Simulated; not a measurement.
**C₂H₈AlIn: trial inputs and their diagnosis**

3 inputs were typed for C₂H₈AlIn. Each is run as it stands; the log then has to tell whether the result can be used.

Computed with an electronic-structure code, Gaussian basis. Level: the settings change from run to run.

### Step 1. The molecule

The structure was relaxed beforehand with PBE0-D4 in a triple-zeta def2 set. In takes a core potential in def2 sets; no spin-orbit term is included.

SMILES `[CH3][Al]([CH3])[InH2]`, 12 atoms, charge 0, spin multiplicity 1.

Atoms are counted from 1 here; the program's logs count them from 0.

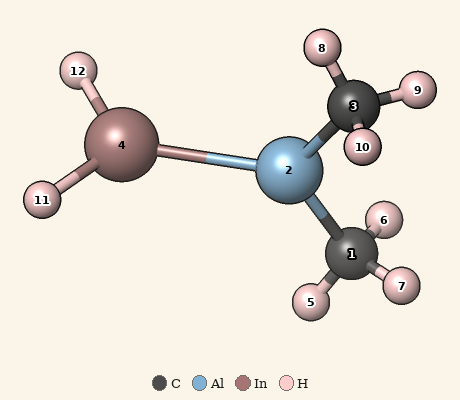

The structure; carbon dark grey, aluminium light blue, indium brown, hydrogen pink; atoms are numbered from 1 in the order of the file.

Geometry (Å):

```
C    -0.4934    1.8844   -0.3859
Al    0.0238    0.0361    0.0184
C     1.5030   -0.2500    1.2745
In   -1.2528   -2.0291   -1.1037
H    -1.0411    1.9979   -1.3242
H    -1.1454    2.2592    0.4132
H     0.3779    2.5465   -0.4143
H     1.5289   -1.2494    1.7145
H     1.4824    0.4826    2.0877
H     2.4550   -0.1054    0.7484
H    -0.7701   -2.7825   -2.5994
H    -2.6682   -2.7903   -0.4291
```

### Step 2. Attempt 1

Contents of in.yaml:

```yaml
crystal:
  periodic: [false, false, false]
  atoms:
    - {symbol: C, position_ang: [-0.352690, 1.760892, -0.349598]}
    - {symbol: Al, position_ang: [0.071436, 0.183401, 0.051040]}
    - {symbol: C, position_ang: [1.404408, -0.192901, 1.446766]}
    - {symbol: In, position_ang: [-1.304536, -1.993568, -0.989606]}
    - {symbol: H, position_ang: [-1.111202, 1.972690, -1.304671]}
    - {symbol: H, position_ang: [-1.154636, 2.184777, 0.490391]}
    - {symbol: H, position_ang: [0.189537, 2.483912, -0.447853]}
    - {symbol: H, position_ang: [1.677347, -1.131769, 1.933921]}
    - {symbol: H, position_ang: [1.603108, 0.299811, 2.074044]}
    - {symbol: H, position_ang: [2.412416, -0.036027, 0.802794]}
    - {symbol: H, position_ang: [-0.622451, -2.617559, -2.604127]}
    - {symbol: H, position_ang: [-2.765169, -2.787621, -0.347531]}
basis:
  gaussian: {orbitals: "6-311G**"}
hamiltonian: {xc: {name: HSE06}}
scf: {lower_state_search: light}
```

Run with:

```
dft run in.yaml --threads 4 --pin off --events-out ev --progress --plain --max-ram 10444MiB
```

Standard output:

```text
Error: <dir> can't be read: No such file or directory (os error 2)
```

It took 0.05 s on 4 threads of AMD EPYC 9R45, shared host.

**Diagnosis.** The run ended at the input check. Its message: «<dir> can't be read: No such file or directory (os error 2)» The program finds no basis under the name given. The cure: name a listed orbital basis. Its coordinates are also moved off the relaxed structure.

### Step 3. Attempt 2

Contents of in.yaml:

```yaml
crystal:
  periodic: [false, false, false]
  atoms:
    - {symbol: C, position_ang: [-0.493397, 1.884400, -0.385911]}
    - {symbol: Al, position_ang: [0.023798, 0.036068, 0.018430]}
    - {symbol: C, position_ang: [1.503009, -0.250029, 1.274452]}
    - {symbol: In, position_ang: [-1.252770, -2.029092, -1.103720]}
    - {symbol: H, position_ang: [-1.041089, 1.997892, -1.324180]}
    - {symbol: H, position_ang: [-1.145386, 2.259249, 0.413181]}
    - {symbol: H, position_ang: [0.377874, 2.546530, -0.414342]}
    - {symbol: H, position_ang: [1.528873, -1.249359, 1.714524]}
    - {symbol: H, position_ang: [1.482364, 0.482601, 2.087727]}
    - {symbol: H, position_ang: [2.455029, -0.105430, 0.748428]}
    - {symbol: H, position_ang: [-0.770098, -2.782513, -2.599445]}
    - {symbol: H, position_ang: [-2.668189, -2.790328, -0.429144]}
basis:
  gaussian: {orbitals: def2-TZVPD, final_grid: {core_spheres: 20, valence_spheres: 16, degree: 47}}
hamiltonian: {xc: {name: PBE0-DH}}
scf: {max_iter: 3}
output: {forces: true}
```

Launched as before.

Standard output:

```text
Error: invalid value for `basis.gaussian`: such a run doesn't read scf.max_iter; remove what it names
```

Wall time 0.05 s (4 threads of AMD EPYC 9R45, shared host).

Diagnosis: Refused before any calculation. The input holds a key that doesn't belong there. Fix: remove the key, or spell it as the input reference has it.

### Step 4. Attempt 3

Contents of in.yaml:

```yaml
crystal:
  periodic: [false, false, false]
  atoms:
    - {symbol: C, position_ang: [-0.932386, 3.561002, -0.729266]}
    - {symbol: Al, position_ang: [0.044973, 0.068159, 0.034827]}
    - {symbol: C, position_ang: [2.840277, -0.472486, 2.408366]}
    - {symbol: In, position_ang: [-2.367394, -3.834430, -2.085730]}
    - {symbol: H, position_ang: [-1.967373, 3.775471, -2.502338]}
    - {symbol: H, position_ang: [-2.164466, 4.269363, 0.780799]}
    - {symbol: H, position_ang: [0.714079, 4.812246, -0.782994]}
    - {symbol: H, position_ang: [2.889153, -2.360947, 3.239982]}
    - {symbol: H, position_ang: [2.801263, 0.911985, 3.945234]}
    - {symbol: H, position_ang: [4.639335, -0.199234, 1.414325]}
    - {symbol: H, position_ang: [-1.455274, -5.258189, -4.912241]}
    - {symbol: H, position_ang: [-5.042148, -5.272959, -0.810964]}
basis:
  gaussian: {orbitals: ANO-RCC-VTZP}
hamiltonian: {xc: {name: B3LYP5}}
```

Launched as before.

Standard output, shortened:

```text
Functional definition: B3LYP5
  name "B3LYP5"
  cite "Stephens, Devlin, Chabalowski & Frisch, J. Phys. Chem. 98, 11623 (1994) doi:10.1021/j100096a001"
  cite "Becke, Phys. Rev. A 38, 3098 (1988) doi:10.1103/PhysRevA.38.3098"
  cite "Lee, Yang & Parr, Phys. Rev. B 37, 785 (1988) doi:10.1103/PhysRevB.37.785"
  cite "Vosko, Wilk & Nusair, Can. J. Phys. 58, 1200 (1980) doi:10.1139/p80-159"
[...]
2021 factors; their error is unknown
[...]
mean field -168804.91235182 eV, -6203.4661088502 hartree, gradient 1.5e-5 eV, S^2 0.000000; 3 other end points of the search recorded, 0 dependent functions left out
reference -168804.91292440 eV, -6203.4661298921 hartree; 41, 41 occupied and 233, 233 virtual orbitals, 2021 factors
Total energy: -168804.91292440 eV, -6203.4661298921 hartree
Relativity: scalar
```

Run time: 12 s. Hardware: 4 threads of AMD EPYC 9R45, shared host; peak memory 1.4 GiB.

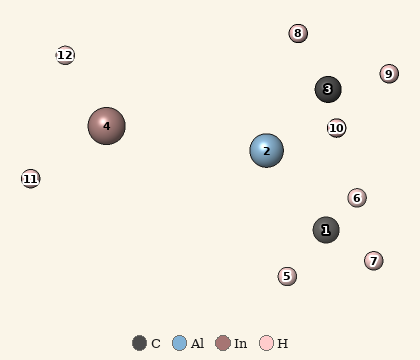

The geometry of this input.

**Diagnosis.** The run converged, but a converged run isn't a right one. The coordinates are in bohr but typed as ångström. The shortest distance is 2.06 Å (C3–H8), against 1.09 Å in the relaxed molecule. Its energy is no property of the relaxed molecule. Cure: take the coordinates from the file in ångström.

### Step 5. How the tries ended

```csv
attempt,level,ended,cause,time
1,HSE06/6-311G**,refused,the program finds no basis under the name given,0.05 s
2,PBE0-DH/def2-TZVPD,refused,the input holds a key that doesn't belong there,0.05 s
3,B3LYP5/ANO-RCC-VTZP,converged,the coordinates are in bohr but typed as ångström,12 s
```

In words: 2 refused, 1 converged. A refusal costs next to no computing time. The dangerous case is the input that converges on a wrong geometry, charge, spin, basis or grid: often only a look at the input shows it.
